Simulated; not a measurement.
# Run report: Ti₂N₂, single-point calculation

The run: single-point calculation of Ti₂N₂, multiplicity 3. Method and program: UKS wB97M-V/def2-TZVP.

The geometry comes from this level: r2SCAN-D4/def2-SVP.

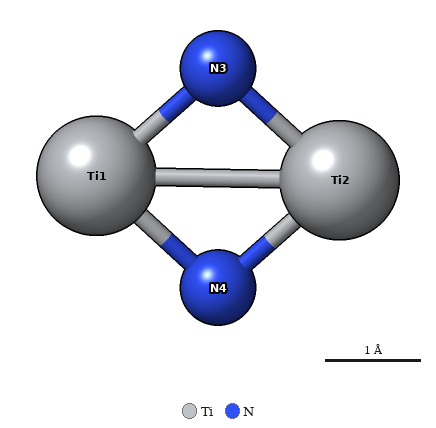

The input geometry (ball-and-stick view, seen at a tilt; atoms are numbered from 1 in the order of the input). Sticks mark near contacts. Bond lengths as drawn: N–Ti 1.78 Å and Ti–Ti 2.56 Å.

**Input file**
```yaml
crystal:
  periodic: [false, false, false]
  atoms:
    - {symbol: Ti, position_ang: [2.443193, -1.774037, -1.159373]}
    - {symbol: Ti, position_ang: [0.636349, -0.059313, -0.558660]}
    - {symbol: N, position_ang: [0.669611, -1.694775, -1.255230]}
    - {symbol: N, position_ang: [2.410047, -0.137875, -0.464437]}
basis:
  gaussian: {orbitals: def2-TZVP, initial_orbitals: start.molden}
magnetization: {spin_polarized: true, initial_magnetization: 2}
hamiltonian: {xc: {name: wB97M-V}}
scf: {omitted_lower_state_checks: [starts]}
output: {orbitals: {seedname: orbitals}}
```

Launched with:
```bash
dft run in.yaml --threads 4 --pin off --events-out ev --progress --plain --max-ram 3916MiB
```

**The program's output**
```
Functional definition: wB97M-V
  name "wB97M-V"
  cite "Mardirossian & Head-Gordon, J. Chem. Phys. 144, 214110 (2016) doi:10.1063/1.4952647"
  cite "Becke, J. Chem. Phys. 107, 8554 (1997) doi:10.1063/1.475007"
  cite "Vydrov & Van Voorhis, J. Chem. Phys. 133, 244103 (2010) doi:10.1063/1.3521275"
  # Of w^i u^j: cxij and so on, Table III.
  parameter omega = 0.3/bohr
  parameter cx = 0.15
  parameter cx01 = 1.007
  parameter cx10 = 0.259
  parameter css00 = 0.443
  parameter css04 = -1.437
  parameter css10 = -4.535
  parameter css20 = -3.390
  parameter css43 = 4.278
  parameter cos00 = 1.000
  parameter cos10 = 1.358
  parameter cos20 = 2.924
  parameter cos21 = -8.812
  parameter cos60 = -1.390
  parameter cos61 = 9.142
  parameter b = 6.0
  parameter c = 0.01
  gx(w, u) = 1 - cx + cx01*u + cx10*w
  gss(w, u) = css00 + css04*u^4 + css10*w + css20*w^2 + css43*w^4*u^3
  gos(w, u) = cos00 + cos10*w + (cos20 + cos21*u)*w^2 + (cos60 + cos61*u)*w^6
  exchange = spin_sum(e_x_unif_sr(omega)*gx(b97_w, b97_u_x)) + cx*exact_x_sr(omega) + exact_x_lr(omega)
  correlation = spin_sum(e_c_pw_mod_same_spin*gss(b97_w, b97_u_same))
      + integral(e_c_pw_mod_opposite_spin*gos(b97_w_opposite, b97_u_opposite)) + vv10(b, c)
these checks for a lower state are left out or cut short: starts
1212 factors; their error is unknown
240 factors; integrals over basis functions are off by at most 1.6e-5 eV
mean field evaluation 1: about -49206.3634 eV, gradient 6.4e0 eV
mean field evaluation 2: about -49206.4573 eV, gradient 2.1e-1 eV
mean field evaluation 4: about -49206.6092 eV, gradient 1.0e-1 eV
mean field evaluation 8: about -49206.6092 eV, gradient 1.9e-5 eV
mean field -49206.60922961 eV, -1808.3095357505 hartree, gradient 2.3e-5 eV, S^2 2.009973; 0 other end points of the search recorded, 0 dependent functions left out
reference -49206.60927825 eV, -1808.3095375379 hartree; 30, 28 occupied and 122, 124 virtual orbitals, 1212 factors
Total energy: -49206.60927825 eV, -1808.3095375379 hartree
Checks for a lower state left out: starts
```

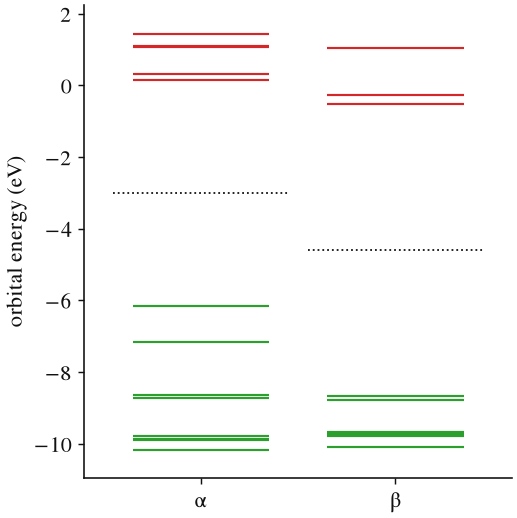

Orbital energies near the frontier for α and β spins; the dotted line parts filled from empty levels, and levels within 0.02 eV of each other stand side by side. α: highest filled −6.15 eV, lowest empty 0.14 eV, 6.29 eV apart; β: highest filled −8.66 eV, lowest empty −0.52 eV, 8.14 eV apart.

**Key numbers**

| quantity | value |
| --- | --- |
| outcome | converged |
| total energy | −49206.6093 eV |
| ⟨S²⟩ | 2.010 |
| SCF solution under orbital rotations | stable |
| HOMO (either spin) | −6.15 eV |
| LUMO (either spin) | −0.52 eV |
| hardware | 4 threads of Arm Neoverse V2, 23 GiB of memory available, shared host |
| wall time | 56 s (CPU time 3.6 min) |
| peak memory | 1.1 GiB |
